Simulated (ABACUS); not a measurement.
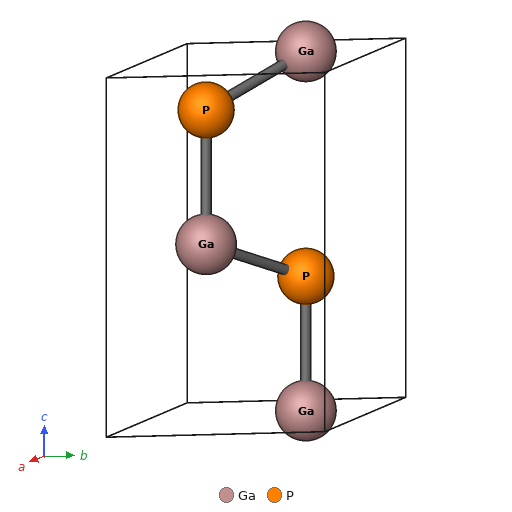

System: GaP, space group P6_3mc (No. 186). The picture shows the conventional cell.

Input of the run:
```
INPUT_PARAMETERS
suffix              GaP
calculation         scf
basis_type          pw
pseudo_dir          ./
symmetry            1
dft_functional      MGGA_X_R2SCAN+MGGA_C_R2SCAN
ecutwfc             94
pseudo_rcut         7
nspin               1
nbands              22
ks_solver           dav
smearing_method     fd
smearing_sigma      0.00367493
scf_thr             1e-08
scf_nmax            100
mixing_type         broyden
mixing_beta         0.7
cal_force           1
cal_stress          1
mixing_tau          1
kpar                4
```

Launched with:
```bash
OMP_NUM_THREADS=1 mpirun -np 4 abacus > log
```

Computed with ABACUS 3.10.1: DFT in plane waves or numerical atomic orbitals with pseudopotentials, no spin polarisation; energies at scaled volumes of the given cell, shape and fractions fixed, counted from the fit's minimum, third-order Birch-Murnaghan fit. Level: r2SCAN.

k mesh 5×5×3; occupations Fermi–Dirac; smearing width 0.05 eV; potentials SG15 ONCV 1.2 PBE; wave cutoff 1279 eV; density cutoff 5116 eV; program settings basis pw.

Predict the energy and pressure against volume. The volume takes the values 19.02, 19.83, 20.64, 21.45 Å³/atom.

A third-order Birch–Murnaghan fit gives V0 = 19.89 Å³/atom, B0 = 87.4 GPa and B′ = 5.0. The energy is 11.21 meV/atom at volume 19.02 Å³/atom and 28.81 meV/atom at 21.45 Å³/atom; the lowest computed point is at volume 19.83 Å³/atom (0.04 meV/atom). The pressure falls from 4.04 GPa at volume 19.02 Å³/atom to −5.75 GPa at 21.45 Å³/atom, and changes sign near 19.82 Å³/atom.

| volume (Å³/atom) | energy (meV/atom) | pressure (GPa) |
| --- | --- | --- |
| 19.02 | 11.21 | 4.04 |
| 19.83 | 0.04 | −0.04 |
| 20.64 | 7.23 | −3.23 |
| 21.45 | 28.81 | −5.75 |

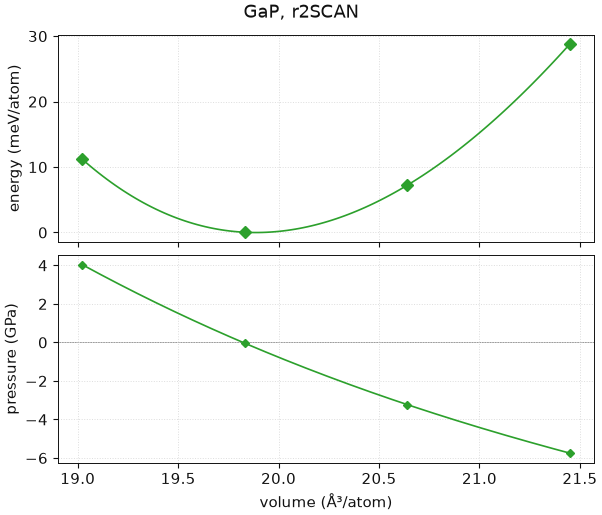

Limits of the calculation: shape and atomic fractions are frozen while scaling, which makes layered, chain and framework solids too stiff.

Run times: 5 timed runs behind this (r2SCAN equation of state; inputs of 4 atoms) needed 77 s to 5.8 min of wall time each (median 87 s), on 4 MPI ranks of Intel Xeon Platinum 8175M (Skylake/Cascade Lake). The hosts were shared, so the times are rough.
